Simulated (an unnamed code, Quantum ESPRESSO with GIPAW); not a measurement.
# How the field shapes the ¹⁷O line of Li₃PO₄

Li₃PO₄, orthorhombic, space group Pmn2₁ (No. 31). GIPAW with PBEsol, as programmed for Quantum ESPRESSO, gave the shielding tensors, after the atoms had been relaxed in the given cell. The field gradients at the nuclei come from a PBEsol calculation by the unnamed code on the same atoms. ¹⁷O has spin 5/2. Drawn is its central transition under fast spinning, to second order in the quadrupolar coupling, with 1.9 ppm of broadening; dotted lines mark the isotropic shifts.

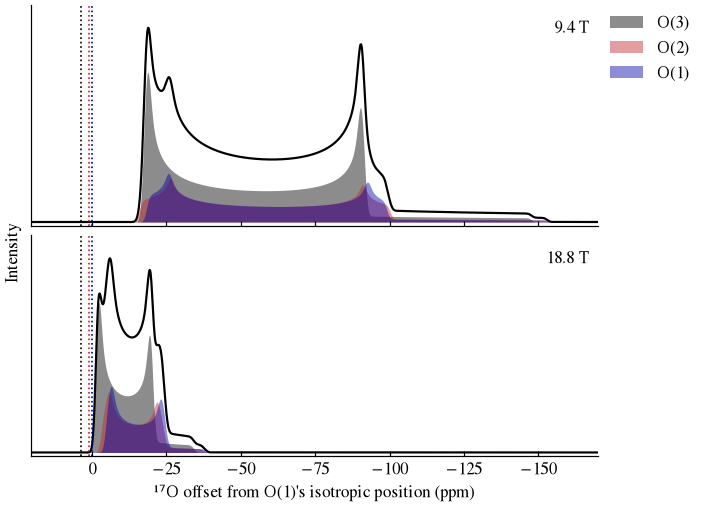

```
site                            neighbours  atoms in the computed cell  offset (ppm)  C_Q (MHz)     η
O(3)  one P and three Li at 1.56 to 2.02 Å                           4           3.7       5.45  0.02
O(2)  one P and three Li at 1.56 to 1.99 Å                           2           1.2       5.50  0.12
O(1)  one P and three Li at 1.56 to 1.95 Å                           2           0.0       5.48  0.09
```

Each site gives one such line: its steps and horns come from crystallites in all orientations, not from several sites. The second-order effect pulls the line to the right of its isotropic position, the centre of gravity of O(2) by 61.8 ppm at 9.4 T and by 15.5 ppm at 18.8 T. In ppm it falls with the square of the field, so the width shrinks by the same factor, 4.0.

Measured cost of this study's runs, whether or not they are used above (PBEsol, Li3PO4, 16 atoms), on shared hosts:

| program | run | k-mesh | cutoff | hardware | wall time |
| --- | --- | --- | --- | --- | --- |
| unnamed code | SCF and fields at the nuclei | 3×3×4 | 420 eV | 4 threads of Arm Neoverse N1 | 4 s |

Each time is that of one step. Some steps read the files of earlier runs, which need not all be listed here.

[This study's Quantum ESPRESSO runs used a patched development version (8.0dev).]
